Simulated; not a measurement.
# The vacancy V_Zn in ZnSe (F-43m) at charge 0, part 2 of 2

Aim: the structure, spin and electronic states of V_Zn in ZnSe (F-43m) with charge 0. The model is a cell of 54 host atoms with 1 Zn taken out.

Plane-wave PAW DFT, r2SCAN; relaxation and single points of a defect supercell.

So far: Set-up; Relaxation, r2SCAN.

### Step 2. Relaxation, r2SCAN (continued)

Level of this step: plane-wave PAW DFT, r2SCAN; relaxation of all atoms of a defect supercell; PAW set soft_1.

Step by step:

```csv
step,energy less that of the first step (eV),largest force component (eV/Å)
1,0.0000,0.6126
2,-0.6137,0.2885
3,-0.6981,0.1446
4,-0.7273,0.0513
5,-0.7295,0.0281
6,-0.6840,0.2019
7,-0.7308,0.0057
```

Relaxation step 6 was tried and not accepted.

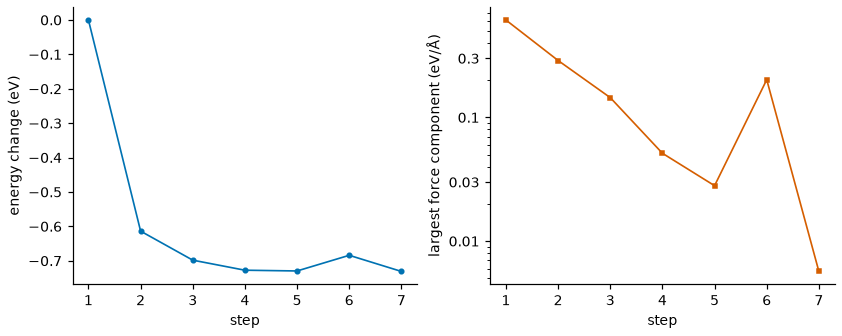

Energy and largest force along the relaxation.

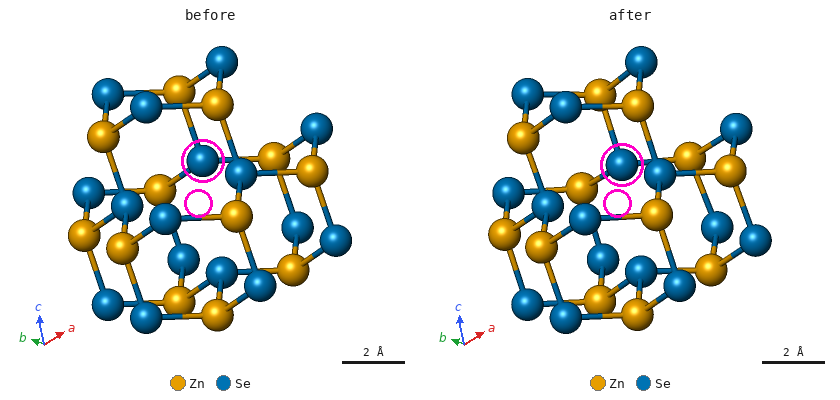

Before and after: the atoms that start within 5 Å of the centre. Se35, which moves most, is ringed if it is among them. A ring with no atom in it marks the empty centre.

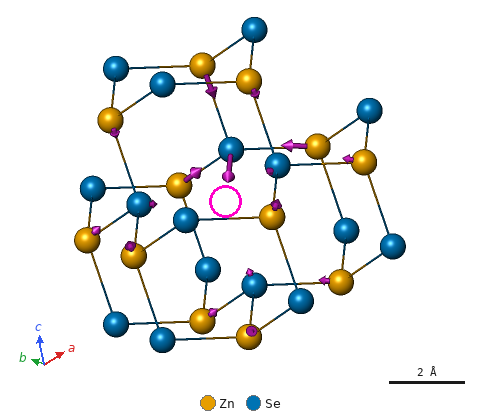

Displacements in the relaxation from the typed sites near the centre, exaggerated, the mean shift taken out; the longest in the cell stands for 0.23 Å. A ring marks the centre wherever it is empty.

The atoms that moved most (Å, from the sites as typed, ahead of the random displacement, the mean shift of all atoms taken out):

```csv
atom,dx,dy,dz,length
Se35,-0.132,-0.131,-0.132,0.228
Zn23,-0.070,0.085,-0.070,0.130
Zn31,-0.068,-0.068,0.087,0.130
Zn52,0.086,-0.068,-0.069,0.129
Zn33,0.031,0.032,0.055,0.071
Zn17,0.054,0.032,0.031,0.070
Zn29,0.030,0.055,0.031,0.070
Zn50,0.046,-0.026,-0.021,0.057
```

The largest force component ends at 0.0057 eV/Å, within the tolerance of 0.02 eV/Å. The energy fell by 0.73 eV, counted from the randomly displaced start.

Neighbours of the ideal centre at the end:

```csv
atom,distance (Å)
Se35,2.218
Se18,2.415
Se34,2.415
Se30,2.417
Zn23,3.902
Zn31,3.904
Zn52,3.905
Zn5,3.958
Zn25,3.959
Zn50,3.959
Zn13,3.959
Zn21,3.959
Zn46,3.960
Zn17,3.966
Zn33,3.967
Zn29,3.969
```

### Step 3. Single point

The relaxed structure is kept and the sampling changed to a 2×2×2 shifted mesh. This run also reports how far each state near the gap is spread.

The sampling is now a 2×2×2 shifted mesh.

File q0.point/input.yaml:

```yaml
crystal:
  checkpoint: "../q0.relax_smeared.run"
  host: checkpoint
basis:
  ecutwfc: 500
  xc_grid: 2
hamiltonian:
  xc: r2scan
  pseudopotentials: { kind: paw, paw: { folder: soft_1 } }
kpoints:
  mp_grid: { grid: [2, 2, 2], shift: [0.5, 0.5, 0.5] }
scf:
  occupations: { method: fermi_dirac, width: 0.01 }
  max_iter: 100
output:
  forces: true
  eigenvalues: true
  charged_corrections:
    epsilon: 7.48
    static_epsilon: 10.54
    defect_position: [0.333333, 0.666667, 0.666667]
  eigenstates: { localisation: true }
  populations: true
  band_densities: [{ bands: [v1, v1] }, { bands: [c1, c1] }]
  write_density: true
  write_potential: true
  volumetric_format: npy
checkpoint:
  read: "../q0.relax_smeared.run"
  write: "../q0.point.run"
  compress: false
  write_wavefunctions: false
  write_every: 100000
```

Launch:

```
> dft run input.yaml --threads 6 --pin off --max-ram 37683MiB --backend cuda --events-out ev --progress --plain --runs-dir out
```

Numbers of over 12 decimals in the logs are rounded to 6 here.

The program printed:

```text
[...]
crystal.checkpoint: the structure is that of <dir>, a `relax` run, at its step 7: its result, under r2scan at a charge of 0 e; 53 atoms read, 0 with a starting moment; crystal.structure_sha256 for this input is
[...]
GPU FFT provider: cuFFT
GPU libraries: cuBLAS 13.8.2, cuFFT 12.4.0, cuSOLVER 12.3.4
Crystal: 53 atoms, lattice volume = 1227.092 Å³
Basis set: ecut = 500 eV, 30923 PW (Γ), exchange–correlation on 180×180×180 points (8 copies of the dense FFT grid, shifted against one another)
Bands: 447, of which v1, the nominal top of the filled ones, is band 372 counted from 1 (371 counted from 0)
Symmetry: 1 space group operations
[...]
k-points: 4 of 8 (time reversal used)
[...]
Stability of the state it starts from, as read at its close in the unpolarized treatment: not read negative (Ritz values of 1 − χ₀K, real part plus size of imaginary part, from 0.98 to 1.1, by its mixing steps under no symmetry)
[...]
GPU buffer pool allocated for 729000 grid points (all kernels)
[...]
SCF iter  16: F=-234419.504795 eV  HF=-234419.504795 eV  |F-HF|=3.02e-8  |Δ(HF+E_count)|=   1.58e-8  Δρ=1.02e-6  dr2=3.52e-8  dr2_τ=1.27e-10  ethr=1.34e-11  ⟨swp⟩=10.8  Hψ=12245  notcnv=0
SCF 1 converged in 16 iterations: F = -234419.504795 eV  dr2 = 3.52e-8
[...]
SCF converged after 16 iterations
Free energy (F): -234419.504795 eV
[...]
Internal energy: -234419.494697 eV  (E = F + TS)
E sigma→0 (E₀):  -234419.499746 eV
Entropy (-TS):   -0.010098 eV (-0.191 meV/atom)
Fermi energy:    5.927589 eV
[...]
--- Forces (eV/Å), atoms counted from 1 ---
  atom   1  Zn    -0.01649055    -0.02602013    -0.02538577
  atom   2  Se     0.01821345     0.02372467     0.02281255
  [... 2 atoms left out ...]
  atom   5  Zn    -0.02345019    -0.03736518     0.02361408
  [... 12 atoms left out ...]
  atom  18  Se    -0.06915978     0.03409627     0.03320794
  [... 4 atoms left out ...]
  atom  23  Zn    -0.01880302    -0.04324870    -0.01890703
  [... 1 atom left out ...]
  atom  25  Zn     0.02124072    -0.02298344    -0.03797521
  [... 4 atoms left out ...]
  atom  30  Se     0.03594743    -0.06776892     0.03378776
  atom  31  Zn    -0.01910975    -0.01876661    -0.04814187
  [... 2 atoms left out ...]
  atom  34  Se     0.03596265     0.03578683    -0.06524102
  atom  35  Se     0.03199719     0.03049885     0.03533251
  [... 14 atoms left out ...]
  atom  50  Zn    -0.03793052     0.02093278    -0.02403745
  [... 1 atom left out ...]
  atom  52  Zn    -0.04344345    -0.02009195    -0.02038873
  [... 1 atom left out ...]
  max |Σ_I F_I| component: 1.29e-4 eV/Å
--- Band table (eV) ---
[...]
[... further k-points left out ...]
--- Löwdin populations: 53 sites ---
  site symbol       q [e]
     0     Zn     10.7089
     1     Se     17.0956
  [... 2 atoms left out ...]
     4     Zn     10.7085
  [... 12 atoms left out ...]
    17     Se     16.9364
  [... 4 atoms left out ...]
    22     Zn     10.7184
  [... 1 atom left out ...]
    24     Zn     10.7085
  [... 4 atoms left out ...]
    29     Se     16.9364
    30     Zn     10.7184
  [... 2 atoms left out ...]
    33     Se     16.9365
    34     Se     16.9798
  [... 14 atoms left out ...]
    49     Zn     10.7085
  [... 1 atom left out ...]
    51     Zn     10.7183
  [... 1 atom left out ...]
  spilling = 0.006515 (of n_electrons = 744.000000)
--- Band densities, each state counted as filled ---
  window                                       electrons  max residual (eV)  cut levels
  bands: [v1, v1]                               2.000000             9.7e-5           1
  bands: [c1, c1]                               2.000000             9.7e-5           1
```

It took 13 s on 1 × NVIDIA H100 80GB HBM3 with 6 threads of AMD EPYC 7R13 (Zen 3), shared host; peak memory 2.9 GiB.

The column dr2 measures how far the density is from self-consistency, as an energy; F and HF (Harris–Foulkes) agree once it is small.

Under r2SCAN at a 2×2×2 shifted mesh the largest force component on this structure is 0.07 eV/Å.

From eigenstates.tsv, first k-point; energies on the run's zero. The participation number counts the atoms that a state is spread over, of 53; bands count from 0.

```csv
spin,band,energy (eV),occupation,participation,largest share on,share
both,365,5.353,2.00,34.9,Se18,0.05
both,366,5.488,2.00,30.9,Se35,0.07
both,367,5.488,2.00,30.8,Se35,0.07
both,368,5.674,2.00,5.9,Se35,0.38
both,369,5.688,2.00,21.1,Se34,0.16
both,370,5.688,2.00,21.1,Se30,0.14
both,371,6.049,0.00,21.5,Se34,0.15
both,372,6.050,0.00,21.5,Se30,0.12
both,373,8.507,0.00,51.0,Zn3,0.03
both,374,9.193,0.00,48.4,Zn19,0.03
both,375,9.384,0.00,43.9,Zn36,0.05
```

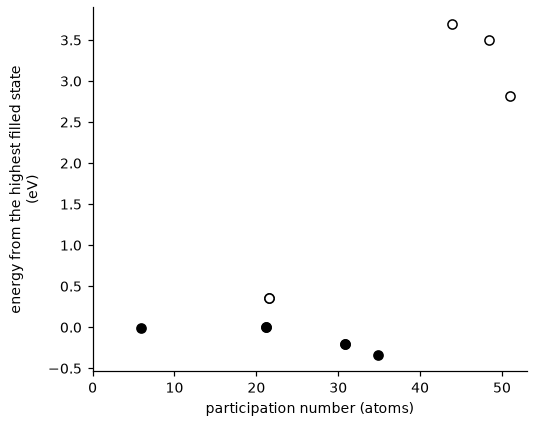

States next to the filling edge at the first k-point: energy against spread. Filled marks are occupied, open marks empty.

Valence electrons by atom (Löwdin), nearest atoms first, with the excess over far atoms of the same element, which can also hold differences between inequivalent host sites (the log counts sites from 0):

```csv
atom,distance from the centre (Å),electrons,excess
Se35,2.22,16.980,-0.097
Se18,2.41,16.936,-0.141
Se34,2.41,16.936,-0.140
Se30,2.42,16.936,-0.141
Zn23,3.90,10.718,0.010
Zn31,3.90,10.718,0.010
Zn52,3.90,10.718,0.010
Zn5,3.96,10.708,0.001
```

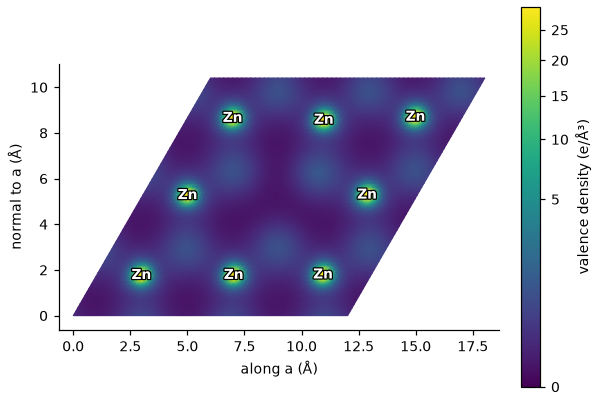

Valence density in the ac plane at fractional y = 0.667, through the centre, with atoms of Zn within 0.45 Å of it. It is the smooth field of the valence electrons, not physical close to the nuclei. The colour scale is stretched toward low values.

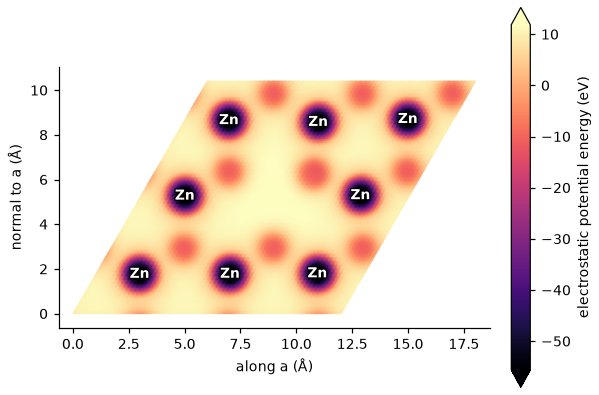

Electrostatic potential energy in the ac plane at fractional y = 0.667, through the centre, with atoms of Zn within 0.45 Å of it. With pseudopotentials it is smooth inside the atoms' cores, unlike the true potential.

From the caveats of place-levels on the r2SCAN run of this state at a 2×2×2 shifted mesh, each cut to its opening words:

- charge 0: its alignment with the host at atomic sites is doubtful: the mean over the far sites moves by -0.0768 eV from their farther parts to their nearer, more than [...]

### Step 4. Summary of results

```json
{
  "charge": "0",
  "total moment": "none, the run has no spin polarisation",
  "energy gained in the first finished relaxation of this state as set up": "0.73 eV, from the randomly displaced start",
  "largest displacement from the ideal sites": "0.23 Å",
  "atoms nearest to the centre": "Se 2.22, Se 2.41, Se 2.41, Se 2.42, Zn 3.90, Zn 3.90, Zn 3.90, Zn 3.96, Zn 3.96, Zn 3.96, Zn 3.96, Zn 3.96, Zn 3.96 Å",
  "states at the filling edge": "filled in part"
}
```

In words: At charge 0 the cell relaxes by 0.73 eV from its start (a figure that depends in part on that start) in its first finished relaxation; after the last one (r2SCAN) atoms stand up to 0.23 Å from the ideal sites. place-levels (r2SCAN) holds charge 0 at 0 μB (lowest) and 2 μB (0.04 eV over the lowest), and puts (+1/0) at -0.04 eV (with band filling) and (0/−1) at 0.15 eV above the valence top, with a gap of 1.86 eV. The energy fell by 0.731 eV from the randomly displaced start; against the sites as typed, Se35 ends farthest off, by 0.23 Å, once the mean shift is taken out. Under r2SCAN at a 2×2×2 shifted mesh, some levels at the filling edge are filled in part, under a smearing of 0.01 eV. Fixed occupations did not converge here, and a width of 0.01 eV did. Keep in mind: r2SCAN makes the gap too small and tends to spread out bound carriers.

[Logs are printed without paths, hosts, clocks, repeated set-up lines and the standing remarks that a program may print on its own settings, such as how far it seeks lower states.]

[Hosts, paths, dates, database ids (printed as entryN), source tags and the programs' standing remarks are cut or masked in the printed files.]

[A defect's name tells the site on which it was built; relaxed atoms can leave that site.]

[For some hosts the program warned that the k-mesh of the response run may be too coarse for force constants and the static dielectric constant; such warnings are not shown here.]
